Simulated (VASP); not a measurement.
# Band-edge properties of ZnS, part 3 of 7

Aim: the gap of ZnS, the masses at its band edges and their response to strain. The start is a cell from a database of measured crystal structures.

VASP 6.6.1, plane waves and PAW; the level of theory is named at each step.

Still holding for the runs below: LASPH is switched on together with spin-orbit coupling, so the change from the scalar run holds both.

So far, least gap on mesh and path (eV): step 3 (bands on a dense mesh, PBEsol) 1.98; step 5 (bands with spin-orbit coupling, PBEsol, spin-orbit coupling) 1.96.

The database entry behind the starting cell differs from later determinations by our own check (about 0.1 % short), so it need not match the best structure at ambient conditions.

**6. Effective masses with spin-orbit coupling**

Level of this step: PBEsol, spin-orbit coupling; plane waves and PAW (Zn, S) (VASP).

The masses are taken again with the coupling, at the edges of the step before.

The input, INCAR:

```
SYSTEM = ZnS
PREC = Accurate
ENCUT = 400
EDIFF = 1E-08
NELM = 100
ISMEAR = 0
SIGMA = 0.02
LREAL = .FALSE.
ALGO = Normal
GGA = PS
LNONCOLLINEAR = .TRUE.
MAGMOM = 0 0 0 0 0 0
NBANDS = 30
GGA_COMPAT = .FALSE.
LASPH = .TRUE.
LSORBIT = .TRUE.
LORBIT = 11
LWAVE = .FALSE.
LCHARG = .FALSE.
KPAR = 4
```

The input, POSCAR:

```
ZnS
1.0
    0.0000000000      2.7020000000      2.7020000000
    2.7020000000      0.0000000000      2.7020000000
    2.7020000000      2.7020000000      0.0000000000
Zn S
1 1
Direct
    0.7500000000      0.7500000000      0.7500000000
    0.0000000000      0.0000000000      0.0000000000
```

The input, KPOINTS:

```
Automatic mesh
0
Gamma
10 10 10
0 0 0
```

The input, KPOINTS_OPT:

```
points round the band edges
26
Reciprocal
  0.0000000000   0.0000000000   0.0000000000 1
  0.0000000000   0.0000000000   0.0000000000 1
 -0.0000000000  -0.0034402932  -0.0034402932 1
  0.0000000000   0.0034402932   0.0034402932 1
 -0.0034402932   0.0000000000  -0.0034402932 1
  0.0034402932   0.0000000000   0.0034402932 1
 -0.0034402932  -0.0034402932   0.0000000000 1
  0.0034402932   0.0034402932   0.0000000000 1
 -0.0000000000  -0.0129010997  -0.0129010997 1
  0.0000000000   0.0129010997   0.0129010997 1
 -0.0129010997   0.0000000000  -0.0129010997 1
  0.0129010997   0.0000000000   0.0129010997 1
 -0.0129010997  -0.0129010997   0.0000000000 1
  0.0129010997   0.0129010997   0.0000000000 1
 -0.0000000000  -0.0034402932  -0.0034402932 1
  0.0000000000   0.0034402932   0.0034402932 1
 -0.0034402932   0.0000000000  -0.0034402932 1
  0.0034402932   0.0000000000   0.0034402932 1
 -0.0034402932  -0.0034402932   0.0000000000 1
  0.0034402932   0.0034402932   0.0000000000 1
 -0.0000000000  -0.0129010997  -0.0129010997 1
  0.0000000000   0.0129010997   0.0129010997 1
 -0.0129010997   0.0000000000  -0.0129010997 1
  0.0129010997   0.0000000000   0.0129010997 1
 -0.0129010997  -0.0129010997   0.0000000000 1
  0.0129010997   0.0129010997   0.0000000000 1
```

The projector-augmented-wave data sets are Zn and S (PBE family, release 64).

Command:

```sh
$ mpirun -np 4 vasp_ncl
```

Output:

```text
[... set-up lines as in an earlier step ...]
 entering main loop
       N       E                     dE             d eps       ncg     rms          rms(c)
[... 11 cycles as in an earlier step ...]
DAV:  12    -0.758710849628E+01   -0.46378E-06   -0.36487E-06  5214   0.201E-02    0.506E-03
DAV:  13    -0.758710881994E+01   -0.32366E-06   -0.91097E-07  4854   0.899E-03    0.200E-03
DAV:  14    -0.758710880965E+01    0.10286E-07   -0.52817E-08  5108   0.359E-03    0.619E-04
DAV:  15    -0.758710880103E+01    0.86204E-08   -0.41944E-09  3762   0.900E-04
   1 F= -.75871088E+01 E0= -.75871088E+01  d E =-.151763E-27  mag=    -0.0000    -0.0000     0.0000
 Start KPOINTS_OPT (optional k-point list driver)
k-point batch [1-26\26]
       N       E                     dE             ncg
DAV:   1     0.203256229373E+04    0.17436E+04     1560
DAV:   2    -0.781079599497E+03   -0.28136E+04     1608
DAV:   3    -0.110290091687E+04   -0.32182E+03     1846
DAV:   4    -0.111108193568E+04   -0.81810E+01     1662
DAV:   5    -0.111117415261E+04   -0.92217E-01     1954
DAV:   6    -0.111117586541E+04   -0.17128E-02     1844
DAV:   7    -0.111117591208E+04   -0.46669E-04     2000
DAV:   8    -0.111117591346E+04   -0.13789E-05     1814
DAV:   9    -0.111117591350E+04   -0.46950E-07     1650
DAV:  10    -0.111117591350E+04   -0.14290E-08     1188
```

Wall time 78 s (4 MPI ranks of Intel Xeon Platinum 8259CL at 2.50GHz (Skylake/Cascade Lake), shared host); peak memory 1.3 GiB.

From OUTCAR (step 6):

```text
   NELECT =      18.0000    total number of electrons

 E-fermi :   2.1800

 k-point     1 :       0.0000    0.0000    0.0000
  band No.  band energies     occupation
    ...
     14       1.9745      1.00000
     15       2.0339      1.00000
     16       2.0339      1.00000
     17       2.0339      1.00000
     18       2.0339      1.00000
     19       3.9901      0.00000
     20       3.9901      0.00000
     21       8.2178      0.00000
     22       8.2178      0.00000
     23       8.3706      0.00000
    ...

  Total       -0.5051934     -0.5051934     -0.5051934      0.0000000      0.0000000      0.0000000
  in kB      -20.5155062    -20.5155062    -20.5155062      0.0000000      0.0000000      0.0000000
  external PRESSURE =     -20.5155062 kB  Pullay stress =       0.0000000 kB

 POSITION                                       TOTAL-FORCE (eV/Angst)
 -----------------------------------------------------------------------------------
      4.05300      4.05300      4.05300         0.000000     -0.000000      0.000000
      0.00000      0.00000      0.00000        -0.000000      0.000000     -0.000000
 -----------------------------------------------------------------------------------
    total drift:                                0.000001      0.000001      0.000001

  FREE ENERGIE OF THE ION-ELECTRON SYSTEM (eV)
  ---------------------------------------------------
  free  energy   TOTEN  =        -7.5871088010 eV

  energy  without entropy=       -7.5871088010  energy(sigma->0) =       -7.58710880

 Spin-Orbit-Coupling matrix elements
 Ion:    1  E_soc:     -0.0084360
 Ion:    2  E_soc:     -0.0017884

 magnetization (x)
# of ion       s       p       d       tot
------------------------------------------
    1        0.000  -0.000  -0.000  -0.000
    2        0.000   0.000   0.000   0.000
--------------------------------------------------
tot          0.000  -0.000  -0.000  -0.000

 magnetization (y)
# of ion       s       p       d       tot
------------------------------------------
    1        0.000  -0.000   0.000  -0.000
    2        0.000   0.000   0.000   0.000
--------------------------------------------------
tot          0.000  -0.000   0.000  -0.000

 magnetization (z)
# of ion       s       p       d       tot
------------------------------------------
    1       -0.000  -0.000  -0.000  -0.000
    2        0.000   0.000   0.000   0.000
--------------------------------------------------
tot          0.000   0.000  -0.000   0.000

[... 9 parts as in an earlier step ...]

[... 8 further parts left out ...]
```

Numbers from this step:

| Quantity | Value |
| --- | --- |
| SCF cycles | 15 |
| Fermi energy | 2.18 eV |
| pressure | -2.052 GPa |

The spin moment in the PAW sphere vanishes on all atoms.

On-site spin-orbit energy by atom:

| atom | on-site spin-orbit energy (eV) |
| --- | --- |
| Zn1 | -0.0084 |
| S2 | -0.0018 |

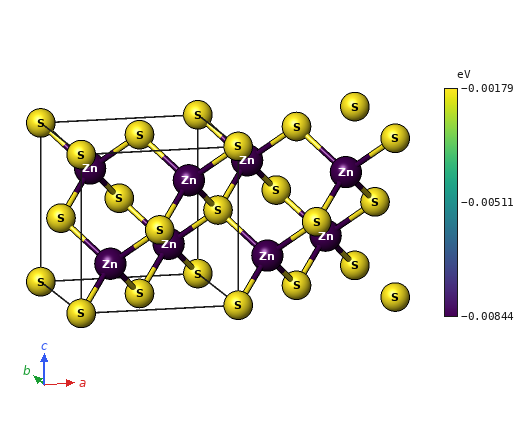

Atoms coloured by on-site spin-orbit energy. Bonds to atoms that aren't drawn are left out. 2×1×1 conventional cells are drawn. Some periodic images of atoms are drawn too.

Central differences; holes have negative curvature. Effective masses along the Cartesian axes:

| edge | band from the gap | direction | step (Å⁻¹) | mass (electron masses) |
| --- | --- | --- | --- | --- |
| VBM | -1 | x | 0.008 | -0.7433 |
| VBM | -2 | x | 0.008 | -0.7432 |
| VBM | -3 | x | 0.008 | -0.2227 |
| VBM | -4 | x | 0.008 | -0.2227 |
| VBM | -1 | y | 0.008 | -0.7433 |
| VBM | -2 | y | 0.008 | -0.7432 |
| VBM | -3 | y | 0.008 | -0.2227 |
| VBM | -4 | y | 0.008 | -0.2227 |
| VBM | -1 | z | 0.008 | -0.7432 |
| VBM | -2 | z | 0.008 | -0.7431 |
| VBM | -3 | z | 0.008 | -0.2227 |
| VBM | -4 | z | 0.008 | -0.2227 |
| VBM | -1 | x | 0.03 | -0.6776 |
| VBM | -2 | x | 0.03 | -0.6776 |
| VBM | -3 | x | 0.03 | -0.2442 |
| VBM | -4 | x | 0.03 | -0.2442 |
| VBM | -1 | y | 0.03 | -0.6776 |
| VBM | -2 | y | 0.03 | -0.6776 |
| VBM | -3 | y | 0.03 | -0.2442 |
| VBM | -4 | y | 0.03 | -0.2442 |
| VBM | -1 | z | 0.03 | -0.6776 |
| VBM | -2 | z | 0.03 | -0.6776 |
| VBM | -3 | z | 0.03 | -0.2442 |
| VBM | -4 | z | 0.03 | -0.2442 |
| CBM | 1 | x | 0.008 | 0.1612 |
| CBM | 2 | x | 0.008 | 0.1612 |
| CBM | 1 | y | 0.008 | 0.1612 |
| CBM | 2 | y | 0.008 | 0.1612 |
| CBM | 1 | z | 0.008 | 0.1612 |
| CBM | 2 | z | 0.008 | 0.1612 |
| CBM | 1 | x | 0.03 | 0.1627 |
| CBM | 2 | x | 0.03 | 0.1627 |
| CBM | 1 | y | 0.03 | 0.1627 |
| CBM | 2 | y | 0.03 | 0.1627 |
| CBM | 1 | z | 0.03 | 0.1627 |
| CBM | 2 | z | 0.03 | 0.1627 |

(Part 3 of 7 ends here.)

[Lines on the potential files, build, host, timing and source positions are cut from VASP's logs without a mark.]

[Logs are printed without paths, hosts, clocks, repeated set-up lines and the standing remarks that a program may print on its own settings, such as how far it seeks lower states.]

[Hosts, paths, dates, database ids (printed as entryN), source tags and the programs' standing remarks are cut or masked in the printed files.]

[In band tables of VASP the shares of atoms and orbitals are scaled to a sum of 1 inside the atoms' spheres.]
